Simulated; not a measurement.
# Elastic-constant calculation, with input and output: LiPb (part 1 of 2)

The run: elastic-constant calculation of LiPb (Pm-3m, 2 atoms in the cell). Method and program: DFT PBEsol, scalar-relativistic, plane waves, PAW, no spin polarisation.

The structure derives from an entry of the Crystallography Open Database. It belongs to a series of runs on one base structure; here: elastic constants, atoms relaxed. Figures and captions count atoms from 1; the log counts them from 0 in places.

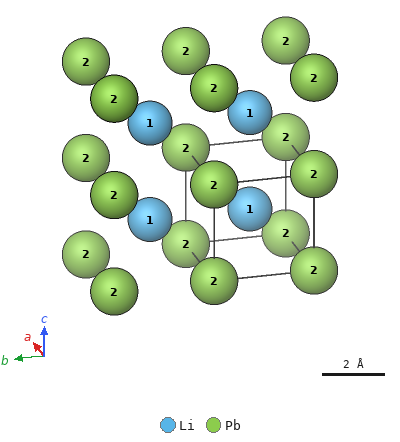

The input geometry (spheres-only view of the cell of the calculation, set on other vectors, repeated 1 × 2 × 2, seen at an oblique angle; atoms are numbered from 1 in the order of the input). An atom can appear more than once, as a periodic image.

Results in brief:

```tsv
quantity	value
outcome	converged
space group (tolerance 0.01 Å)	Pm-3m (221)
electrons treated	17
free energy	−11958.4837 eV
Fermi energy	9.756 eV
gap on the k-point mesh	none (metallic)
pressure	4.99 GPa
bulk modulus (Hill)	56.3 GPa
shear modulus (Hill)	9.7 GPa
largest force (length of the vector)	under 0.001 eV/Å
elastic stability	stable
hardware	1 thread of Arm Neoverse V1, 24 GiB of memory available, shared host
wall time	2.2 min
peak memory	0.53 GiB
```

Remarks:

Results for this metal are sensitive to the k-point mesh. Warnings of the run: near-symmetries of the structure were not used. Spin–orbit coupling is left out, which matters for Pb.

Input file:
```yaml
crystal:
  lattice:
    - [2.3974730276, 1.3841816979, 1.957541892]
    - [-2.3974730276, 1.3841816979, 1.957541892]
    - [0.0, -2.7683633958, 1.957541892]
  atoms:
    - { symbol: Li, position: [0.5, 0.5, 0.5] }
    - { symbol: Pb, position: [0.0, 0.0, 0.0] }
basis:
  ecutwfc: 420
kpoints:
  mp_grid: { grid: [12, 12, 12] }
hamiltonian:
  xc: pbesol
scf:
  occupations: { method: fermi_dirac, width: 0.15 }
output:
  forces: true
  stress: true
  eigenvalues: true
elastic:
  mode: relaxed_ion
  amplitude: 0.005
```

Run as:
```bash
dft run input.yaml --threads 1 --pin off --max-ram 3072MiB --backend cpu --events-out ev --progress --plain --runs-dir out
```

Log:
```
Warning: 36 symmetry operations that the atoms keep within the bar at which the run's group was sought (crystal.symmetry.tolerance 1.0e-5, or twice it) were not taken beside the 12 unitary ones that the detection took (of a slab, those that keep its plane). If the more symmetric cell is meant, write the vectors of crystal.lattice to more decimals, or, with the positions in fractional coordinates, give it by lengths and angles (which lays the cell in the standard orientation, to which the deck's other Cartesian keys then refer), with the lengths that are meant to be equal typed equal, the angles likewise, and each angle that the symmetry fixes typed at its exact value (of a frozen-density pass: in the run whose state it reads). The detection then takes those 36 too, where the atoms keep them as a group. The lattice (crystal.lattice as typed, or as saved on a frozen-density pass laid at its state's geometry) misses each of them by more than the tolerance, the farthest off changing a squared length by the fraction 1.3e-5. The run does not impose them: its cell is that one, or, where this deck is also told that its lattice was moved onto its group, that cell laid onto the operations that were taken. If the cell is strained on purpose, what lies past the tolerance is rightly left out.
band count auto-derived: 14 (N_el = 17.0; filled up to band 9; 13 by the electrons, moments and atoms)
Engine: dft, aarch64-unknown-linux-gnu
Pseudopotentials: kind: paw
Pseudopotential: Li, paw, valence charge 3, recommended cutoff 420 eV (normal), Li.paw
Pseudopotential: Pb, paw, valence charge 14, recommended cutoff 420 eV (normal), Pb.paw
Functional definition: PBEsol
  exchange = pbesol_x
  correlation = pbesol_c
Crystal: 2 atoms, lattice volume = 38.977 Å³
Basis set: ecut = 420 eV, 751 PW (Γ), exchange–correlation on 48×48×48 points (8 copies of the dense FFT grid, shifted against one another)
Bands: 14, of which v1, the nominal top of the filled ones, is band 9 counted from 1 (8 counted from 0)
Symmetry: 12 space group operations
k-points: 189 of 1728
Non-local potential: Li, projectors of the file, l = 0: 3, l = 1: 2, l = 2: 1
Non-local potential: Pb, projectors of the file, l = 0: 2, l = 1: 2, l = 2: 2, l = 3: 2
PAW form: soft (Blöchl's): semilocal exchange-correlation on the pseudo side does not see the compensation charge
PAW frozen core: Pb, regenerated for the run's functional, and the local potential with it (the file was generated under x = pbe(κ = 0.804, μ = 0.2195149727645171), c = pbe(β = 0.06672455060314922))
PAW one-centre angular grid: Li, 110 points (default); XC on 64 Gauss nodes
PAW one-centre angular grid: Pb, 590 points (default); XC on 64 Gauss nodes
Initial density: superposition of atomic densities (neutral atoms: chi_scale 0, normalization atom), corrected by the library's trained network
Initial wavefunctions: pseudopotential atomic-orbital guess
Functional: x = pbesol(κ = 0.804, μ = 0.12345679012345678), c = pbesol(β = 0.046)
SCF iter   1: F=—  HF=-11958.485517 eV  |F-HF|=—  |Δ(HF+E_count)|=         —  Δρ=2.54e-3  dr2=1.48e-3  ethr=1.77e-3  ⟨swp⟩=6.0  Hψ=15255  notcnv=0
preconditioner: auto → none  [metal: Δε(μ)=0.037 eV  Ē_g=19.096 eV  σ=0.150 eV  W_gap=0.06  n_scr=6 (ndim 8)  ℏωp=23.0 eV  f_vac=0.000  D(μ)=0.73/eV (n_scr^D=0)  sad-step TF]
SCF iter   2: F=—  HF=-11958.483991 eV  |F-HF|=—  |Δ(HF+E_count)|=   1.53e-3  Δρ=1.39e-3  dr2=4.89e-4  ethr=8.70e-6  ⟨swp⟩=2.6  Hψ=5349  notcnv=0
SCF iter   3: F=—  HF=-11958.483798 eV  |F-HF|=—  |Δ(HF+E_count)|=   1.93e-4  Δρ=5.80e-4  dr2=1.97e-4  ethr=2.88e-6  ⟨swp⟩=2.0  Hψ=4239  notcnv=0
SCF iter   4: F=—  HF=-11958.483708 eV  |F-HF|=—  |Δ(HF+E_count)|=   9.03e-5  Δρ=1.36e-4  dr2=1.63e-5  ethr=1.16e-6  ⟨swp⟩=2.3  Hψ=3876  notcnv=0
SCF iter   5: F=—  HF=-11958.483693 eV  |F-HF|=—  |Δ(HF+E_count)|=   1.51e-5  Δρ=6.21e-5  dr2=3.20e-6  ethr=9.58e-8  ⟨swp⟩=2.0  Hψ=4084  notcnv=0
SCF iter   6: F=—  HF=-11958.483689 eV  |F-HF|=—  |Δ(HF+E_count)|=   3.57e-6  Δρ=2.63e-5  dr2=5.75e-7  ethr=1.88e-8  ⟨swp⟩=2.1  Hψ=4046  notcnv=0
SCF iter   7: F=—  HF=-11958.483690 eV  |F-HF|=—  |Δ(HF+E_count)|=   9.74e-7  Δρ=6.44e-6  dr2=3.55e-8  ethr=3.38e-9  ⟨swp⟩=2.7  Hψ=3991  notcnv=0
SCF iter   8: F=—  HF=-11958.483690 eV  |F-HF|=—  |Δ(HF+E_count)|=   1.77e-8  Δρ=9.17e-7  dr2=7.13e-10  ethr=2.09e-10  ⟨swp⟩=2.1  Hψ=3957  notcnv=0
SCF iter   9: F=—  HF=-11958.483690 eV  |F-HF|=—  |Δ(HF+E_count)|=  3.73e-10  Δρ=6.50e-8  dr2=3.65e-12  ethr=4.20e-12  ⟨swp⟩=2.1  Hψ=4084  notcnv=0
SCF iter  10: F=-11958.483690 eV  HF=-11958.483690 eV  |F-HF|=3.64e-12  |Δ(HF+E_count)|=  3.64e-12  Δρ=1.28e-9  dr2=1.36e-15  ethr=1.00e-12  ⟨swp⟩=4.0  Hψ=12349  notcnv=0
SCF 1 converged in 10 iterations: F = -11958.483690 eV  dr2 = 1.36e-15
  greatest PAW one-centre occupation: 1.000 electrons in one spin orbital (limit 2), on the Li atom at site 0 (counted from 0), in its partial waves of l = 0
Crystal: 2 atoms, lattice volume = 38.587 Å³
Basis set: ecut = 420 eV, 741 PW (Γ), exchange–correlation on 48×48×48 points (8 copies of the dense FFT grid, shifted against one another)
Symmetry: 4 space group operations
k-points: 476 of 1728
Initial density: handed on by an earlier stage of this run
Initial wavefunctions: those handed on with the density
iter 1 solved again at ethr=5.43e-7 eV; its pass at ethr=3.10e-3 eV (dr2=9.23e-5 eV) is discarded
SCF iter   1: F=—  HF=-11958.470586 eV  |F-HF|=—  |Δ(HF+E_count)|=         —  Δρ=4.27e-4  dr2=9.05e-5  ethr=5.43e-7  ⟨swp⟩=2.5  Hψ=52296  notcnv=0  defer=8
preconditioner: auto → none  [metal: Δε(μ)=0.017 eV  Ē_g=19.149 eV  σ=0.150 eV  W_gap=0.03  n_scr=6 (ndim 8)  ℏωp=23.2 eV  f_vac=0.000  D(μ)=0.73/eV (n_scr^D=0)]
SCF iter   2: F=—  HF=-11958.470550 eV  |F-HF|=—  |Δ(HF+E_count)|=   3.62e-5  Δρ=2.01e-4  dr2=1.06e-5  ethr=5.32e-7  ⟨swp⟩=2.7  Hψ=10167  notcnv=0  defer=8
SCF iter   3: F=—  HF=-11958.470549 eV  |F-HF|=—  |Δ(HF+E_count)|=   1.37e-6  Δρ=4.68e-5  dr2=6.01e-7  ethr=6.23e-8  ⟨swp⟩=1.6  Hψ=8267  notcnv=0  defer=8
SCF iter   4: F=—  HF=-11958.470549 eV  |F-HF|=—  |Δ(HF+E_count)|=   2.52e-7  Δρ=8.82e-6  dr2=1.96e-8  ethr=3.53e-9  ⟨swp⟩=2.6  Hψ=10185  notcnv=0  defer=8
SCF iter   5: F=—  HF=-11958.470549 eV  |F-HF|=—  |Δ(HF+E_count)|=   5.08e-9  Δρ=7.04e-7  dr2=1.18e-10  ethr=1.15e-10  ⟨swp⟩=1.7  Hψ=9354  notcnv=0  defer=8
SCF iter   6: F=—  HF=-11958.470549 eV  |F-HF|=—  |Δ(HF+E_count)|=  2.55e-11  Δρ=9.99e-8  dr2=1.60e-12  ethr=6.91e-13 (applied; sched 1.00e-12)  ⟨swp⟩=2.4  Hψ=10562  notcnv=0  defer=11
SCF iter   7: F=-11958.470549 eV  HF=-11958.470549 eV  |F-HF|=3.64e-12  |Δ(HF+E_count)|=  3.64e-12  Δρ=7.87e-9  dr2=1.53e-14  ethr=1.00e-12  ⟨swp⟩=4.7  Hψ=21212  notcnv=0
SCF 2 converged in 7 iterations: F = -11958.470549 eV  dr2 = 1.53e-14
Crystal: 2 atoms, lattice volume = 39.367 Å³
iter 1 solved again at ethr=1.07e-9 eV; its pass at ethr=3.10e-3 eV (dr2=1.81e-7 eV) is discarded
SCF iter   1: F=—  HF=-11958.494885 eV  |F-HF|=—  |Δ(HF+E_count)|=         —  Δρ=5.21e-5  dr2=2.08e-7  ethr=1.07e-9  ⟨swp⟩=2.0  Hψ=47600  notcnv=0  defer=11
preconditioner: auto → none  [metal: Δε(μ)=0.006 eV  Ē_g=19.046 eV  σ=0.150 eV  W_gap=0.01  n_scr=6 (ndim 8)  ℏωp=22.9 eV  f_vac=0.000  D(μ)=0.73/eV (n_scr^D=0)]
SCF iter   2: F=—  HF=-11958.494876 eV  |F-HF|=—  |Δ(HF+E_count)|=   8.21e-6  Δρ=2.58e-5  dr2=2.62e-8  ethr=1.07e-9  ⟨swp⟩=3.0  Hψ=10843  notcnv=0  defer=11
SCF iter   3: F=—  HF=-11958.494876 eV  |F-HF|=—  |Δ(HF+E_count)|=   6.37e-8  Δρ=6.74e-6  dr2=1.40e-9  ethr=1.54e-10  ⟨swp⟩=2.3  Hψ=8584  notcnv=0  defer=11
SCF iter   4: F=—  HF=-11958.494876 eV  |F-HF|=—  |Δ(HF+E_count)|=   5.27e-9  Δρ=1.18e-6  dr2=5.46e-11  ethr=8.22e-12  ⟨swp⟩=2.9  Hψ=10857  notcnv=0  defer=11
SCF iter   5: F=—  HF=-11958.494876 eV  |F-HF|=—  |Δ(HF+E_count)|=  1.89e-10  Δρ=5.15e-8  dr2=3.56e-13  ethr=3.21e-13 (applied; sched 1.00e-12)  ⟨swp⟩=2.0  Hψ=10518  notcnv=0  defer=19
SCF iter   6: F=-11958.494876 eV  HF=-11958.494876 eV  |F-HF|=1.82e-12  |Δ(HF+E_count)|=  3.64e-12  Δρ=9.74e-9  dr2=1.32e-14  ethr=1.00e-12  ⟨swp⟩=4.2  Hψ=20603  notcnv=0
SCF 3 converged in 6 iterations: F = -11958.494876 eV  dr2 = 1.32e-14
Crystal: 2 atoms, lattice volume = 39.172 Å³
SCF iter   1: F=—  HF=-11958.489522 eV  |F-HF|=—  |Δ(HF+E_count)|=         —  Δρ=2.08e-5  dr2=3.54e-9  ethr=1.00e-12  ⟨swp⟩=10.9  Hψ=53962  notcnv=0  defer=9
preconditioner: auto → none  [metal: Δε(μ)=0.001 eV  Ē_g=19.074 eV  σ=0.150 eV  W_gap=0.00  n_scr=6 (ndim 8)  ℏωp=23.0 eV  f_vac=0.000  D(μ)=0.73/eV (n_scr^D=0)]
SCF iter   2: F=—  HF=-11958.489522 eV  |F-HF|=—  |Δ(HF+E_count)|=   4.78e-8  Δρ=1.04e-5  dr2=8.77e-10  ethr=1.00e-12  ⟨swp⟩=2.0  Hψ=14684  notcnv=0  defer=9
SCF iter   3: F=—  HF=-11958.489522 eV  |F-HF|=—  |Δ(HF+E_count)|=   1.61e-8  Δρ=1.55e-7  dr2=5.03e-12  ethr=1.00e-12  ⟨swp⟩=2.0  Hψ=10820  notcnv=0  defer=9
SCF iter   4: F=—  HF=-11958.489522 eV  |F-HF|=—  |Δ(HF+E_count)|=  1.82e-12  Δρ=3.42e-8  dr2=4.16e-13  ethr=2.96e-14 (applied; sched 1.00e-12)  ⟨swp⟩=2.0  Hψ=10375  notcnv=0  defer=53
SCF iter   5: F=-11958.489522 eV  HF=-11958.489522 eV  |F-HF|=1.09e-11  |Δ(HF+E_count)|=  5.46e-12  Δρ=9.45e-9  dr2=3.39e-14  ethr=1.00e-12  ⟨swp⟩=4.1  Hψ=19125  notcnv=0
SCF 4 converged in 5 iterations: F = -11958.489522 eV  dr2 = 3.39e-14
Crystal: 2 atoms, lattice volume = 38.782 Å³
Basis set: ecut = 420 eV, 749 PW (Γ), exchange–correlation on 48×48×48 points (8 copies of the dense FFT grid, shifted against one another)
SCF iter   1: F=—  HF=-11958.477369 eV  |F-HF|=—  |Δ(HF+E_count)|=         —  Δρ=1.30e-6  dr2=1.72e-11  ethr=1.00e-12  ⟨swp⟩=11.0  Hψ=54396  notcnv=0  defer=8
preconditioner: auto → none  [metal: Δε(μ)=0.023 eV  Ē_g=19.128 eV  σ=0.150 eV  W_gap=0.04  n_scr=6 (ndim 8)  ℏωp=23.1 eV  f_vac=0.000  D(μ)=0.73/eV (n_scr^D=0)]
SCF iter   2: F=—  HF=-11958.477369 eV  |F-HF|=—  |Δ(HF+E_count)|=  1.27e-10  Δρ=6.47e-7  dr2=4.10e-12  ethr=1.01e-13 (applied; sched 1.00e-12)  ⟨swp⟩=1.1  Hψ=10572  notcnv=0  defer=47
SCF iter   3: F=-11958.477369 eV  HF=-11958.477369 eV  |F-HF|=1.09e-11  |Δ(HF+E_count)|=  4.73e-11  Δρ=1.34e-8  dr2=1.13e-14  ethr=1.00e-12  ⟨swp⟩=3.8  Hψ=23845  notcnv=0
SCF 5 converged in 3 iterations: F = -11958.477369 eV  dr2 = 1.13e-14
Basis set: ecut = 420 eV, 745 PW (Γ), exchange–correlation on 48×48×48 points (8 copies of the dense FFT grid, shifted against one another)
iter 1 solved again at ethr=5.40e-7 eV; its pass at ethr=3.10e-3 eV (dr2=9.18e-5 eV) is discarded
SCF iter   1: F=—  HF=-11958.470484 eV  |F-HF|=—  |Δ(HF+E_count)|=         —  Δρ=4.39e-4  dr2=9.09e-5  ethr=5.40e-7  ⟨swp⟩=2.3  Hψ=20876  notcnv=0  defer=1
preconditioner: auto → none  [metal: Δε(μ)=0.014 eV  Ē_g=19.145 eV  σ=0.150 eV  W_gap=0.02  n_scr=6 (ndim 8)  ℏωp=23.2 eV  f_vac=0.000  D(μ)=0.73/eV (n_scr^D=0)]
SCF iter   2: F=—  HF=-11958.470452 eV  |F-HF|=—  |Δ(HF+E_count)|=   3.24e-5  Δρ=2.11e-4  dr2=1.23e-5  ethr=5.35e-7  ⟨swp⟩=2.4  Hψ=4062  notcnv=0  defer=1
SCF iter   3: F=—  HF=-11958.470450 eV  |F-HF|=—  |Δ(HF+E_count)|=   2.03e-6  Δρ=4.57e-5  dr2=6.44e-7  ethr=7.24e-8  ⟨swp⟩=1.1  Hψ=2717  notcnv=0  defer=1
SCF iter   4: F=—  HF=-11958.470451 eV  |F-HF|=—  |Δ(HF+E_count)|=   1.11e-6  Δρ=8.39e-6  dr2=1.80e-8  ethr=3.79e-9  ⟨swp⟩=2.7  Hψ=4166  notcnv=0  defer=1
SCF iter   5: F=—  HF=-11958.470451 eV  |F-HF|=—  |Δ(HF+E_count)|=   3.35e-9  Δρ=3.64e-7  dr2=2.99e-11  ethr=1.06e-10  ⟨swp⟩=1.5  Hψ=3375  notcnv=0  defer=1
SCF iter   6: F=—  HF=-11958.470451 eV  |F-HF|=—  |Δ(HF+E_count)|=  5.46e-12  Δρ=7.49e-8  dr2=8.35e-13  ethr=1.76e-13 (applied; sched 1.00e-12)  ⟨swp⟩=2.0  Hψ=4230  notcnv=0  defer=20
SCF iter   7: F=-11958.470451 eV  HF=-11958.470451 eV  |F-HF|=7.28e-12  |Δ(HF+E_count)|=  5.46e-12  Δρ=1.14e-8  dr2=4.31e-14  ethr=1.00e-12  ⟨swp⟩=4.6  Hψ=8339  notcnv=0
SCF 6 converged in 7 iterations: F = -11958.470451 eV  dr2 = 4.31e-14
iter 1 solved again at ethr=1.90e-9 eV; its pass at ethr=3.10e-3 eV (dr2=3.23e-7 eV) is discarded
SCF iter   1: F=—  HF=-11958.494810 eV  |F-HF|=—  |Δ(HF+E_count)|=         —  Δρ=5.50e-5  dr2=3.43e-7  ethr=1.90e-9  ⟨swp⟩=2.1  Hψ=18865  notcnv=0  defer=5
preconditioner: auto → none  [metal: Δε(μ)=0.019 eV  Ē_g=19.052 eV  σ=0.150 eV  W_gap=0.03  n_scr=6 (ndim 8)  ℏωp=22.9 eV  f_vac=0.000  D(μ)=0.74/eV (n_scr^D=0)]
SCF iter   2: F=—  HF=-11958.494801 eV  |F-HF|=—  |Δ(HF+E_count)|=   8.44e-6  Δρ=2.72e-5  dr2=5.46e-8  ethr=1.90e-9  ⟨swp⟩=2.9  Hψ=4222  notcnv=0  defer=5
SCF iter   3: F=—  HF=-11958.494801 eV  |F-HF|=—  |Δ(HF+E_count)|=   4.79e-8  Δρ=5.46e-6  dr2=2.51e-9  ethr=3.21e-10  ⟨swp⟩=2.0  Hψ=3745  notcnv=0  defer=5
SCF iter   4: F=—  HF=-11958.494801 eV  |F-HF|=—  |Δ(HF+E_count)|=   1.89e-9  Δρ=9.57e-7  dr2=7.92e-11  ethr=1.48e-11  ⟨swp⟩=2.7  Hψ=4191  notcnv=0  defer=5
SCF iter   5: F=—  HF=-11958.494801 eV  |F-HF|=—  |Δ(HF+E_count)|=  9.46e-11  Δρ=2.76e-8  dr2=1.87e-13  ethr=4.66e-13 (applied; sched 1.00e-12)  ⟨swp⟩=2.2  Hψ=3677  notcnv=0  defer=5
SCF iter   6: F=-11958.494801 eV  HF=-11958.494801 eV  |F-HF|=9.09e-12  |Δ(HF+E_count)|=  1.09e-11  Δρ=4.95e-9  dr2=7.53e-15  ethr=1.00e-12  ⟨swp⟩=4.2  Hψ=7690  notcnv=0
SCF 7 converged in 6 iterations: F = -11958.494801 eV  dr2 = 7.53e-15
SCF iter   1: F=—  HF=-11958.489501 eV  |F-HF|=—  |Δ(HF+E_count)|=         —  Δρ=1.88e-5  dr2=2.90e-9  ethr=1.00e-12  ⟨swp⟩=10.8  Hψ=21564  notcnv=0  defer=2
preconditioner: auto → none  [metal: Δε(μ)=0.031 eV  Ē_g=19.078 eV  σ=0.150 eV  W_gap=0.05  n_scr=6 (ndim 8)  ℏωp=23.0 eV  f_vac=0.000  D(μ)=0.73/eV (n_scr^D=0)]
SCF iter   2: F=—  HF=-11958.489501 eV  |F-HF|=—  |Δ(HF+E_count)|=   2.26e-8  Δρ=9.42e-6  dr2=7.17e-10  ethr=1.00e-12  ⟨swp⟩=2.0  Hψ=5836  notcnv=0  defer=2
SCF iter   3: F=—  HF=-11958.489501 eV  |F-HF|=—  |Δ(HF+E_count)|=   7.66e-9  Δρ=1.44e-7  dr2=4.52e-12  ethr=1.00e-12  ⟨swp⟩=2.0  Hψ=4297  notcnv=0  defer=2
SCF iter   4: F=—  HF=-11958.489501 eV  |F-HF|=—  |Δ(HF+E_count)|=  5.46e-12  Δρ=2.95e-8  dr2=3.00e-13  ethr=2.66e-14 (applied; sched 1.00e-12)  ⟨swp⟩=2.0  Hψ=4131  notcnv=0  defer=19
SCF iter   5: F=-11958.489501 eV  HF=-11958.489501 eV  |F-HF|=5.46e-12  |Δ(HF+E_count)|=  3.64e-12  Δρ=7.24e-9  dr2=1.80e-14  ethr=1.00e-12  ⟨swp⟩=4.0  Hψ=7224  notcnv=0
SCF 8 converged in 5 iterations: F = -11958.489501 eV  dr2 = 1.80e-14
```
